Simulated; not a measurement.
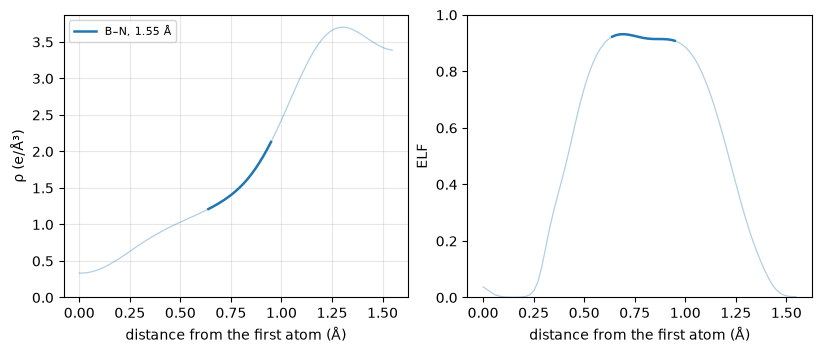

Figure 1: BN. Valence electron density and electron localisation function along straight lines between neighbouring atoms. Thin, pale parts lie inside the atomic spheres.

Space group P6₃mc; a structure from a database of computed crystals, not necessarily the ambient phase; PAW files of the earlier set (soft_1).

These are results of an electronic-structure code, DFT LDA, scalar-relativistic, plane waves, PAW, not measurements.

The density is the valence pseudo-density of a PAW calculation; it isn't the true density close to the nuclei.

Question: What can be read from the curves?

Answer: B–N (1.55 Å): the density is about 1.5 e/Å³ at the midpoint; the ELF peaks at about 0.95 between the atoms, as expected for a polar covalent bond.

Time and hardware: the LDA single point behind this (8 atoms in its input) took 36 s of wall time on 2 threads of Arm Neoverse N1, with a peak memory of 0.5 GiB. The host was shared, and the program was a development build.
